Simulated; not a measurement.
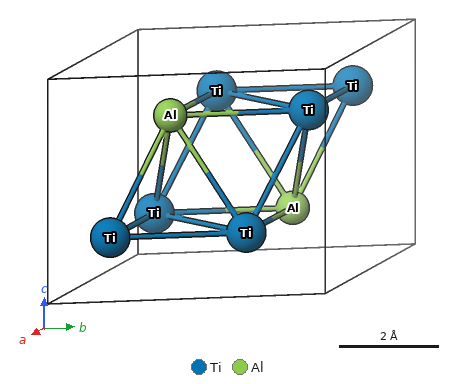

An orthographic ball-and-stick view of the structure, slightly off an axis. The lines enclose the conventional unit cell; boundary atoms appear with their images. Cell: a = 5.76 Å, b = 5.76 Å, c = 4.65 Å, α = 90.00°, β = 90.00°, γ = 120.00°.

The model was built from a structure as deposited in the Crystallography Open Database. Earlier steps of the study may have refined or changed the cell and positions. It went into a calculation with the program.

Summary of the structure:

Answer. The formula is Ti₃Al. The symmetry is that of P6_3/mmc (No. 194), on a primitive hexagonal lattice. It has 8 atoms to the cell (6 Ti, 2 Al). Ti is coordinated by eight Ti and four Al in an anticuboctahedral arrangement (about 2.8 to 2.9 Å to Ti, 2.9 Å to Al). Al bonds to twelve Ti in an anticuboctahedral arrangement at about 2.8 Å. The bonds build a three-dimensional framework.

The numbers come from DFT r2SCAN, scalar-relativistic, plane waves, PAW, using 500 eV cutoff, a 12×12×8 grid in reciprocal space, Gaussian smearing of 0.1 eV, no spin polarisation.

What is the electronic character?

Answer. A metal: bands cross the Fermi level.

State the Bader charges by element.

Answer. Ti +0.45 e; Al -1.35 e.

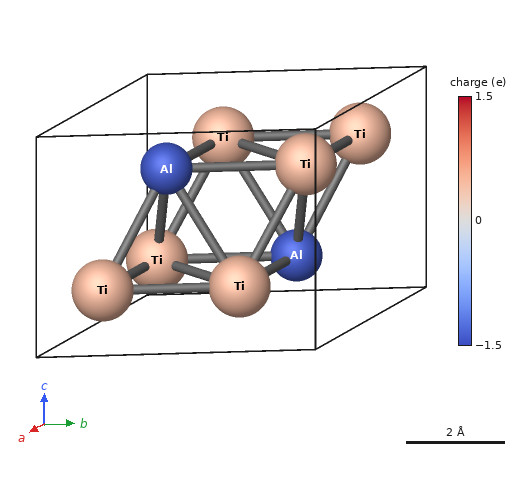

The atoms coloured by those charges. The run's cell of 8 atoms is drawn.

Are forces and stress small enough to call this relaxed?

Answer. No. The largest force is 0.05 eV/Å, on Ti. The pressure is -1.0 GPa, so the cell would contract.

Time and hardware: the r2SCAN single point behind this (8 atoms in its input) needed 2.4 min on one thread of Intel Xeon Platinum 8559C (Emerald Rapids), with a peak memory of 1.5 GiB. The command was `dft run input.yaml --threads 1 --pin off --max-ram 2560MiB --backend cpu --events-out ev --progress --plain --runs-dir out`. The host was shared, so the time is rough. The program was a development build.
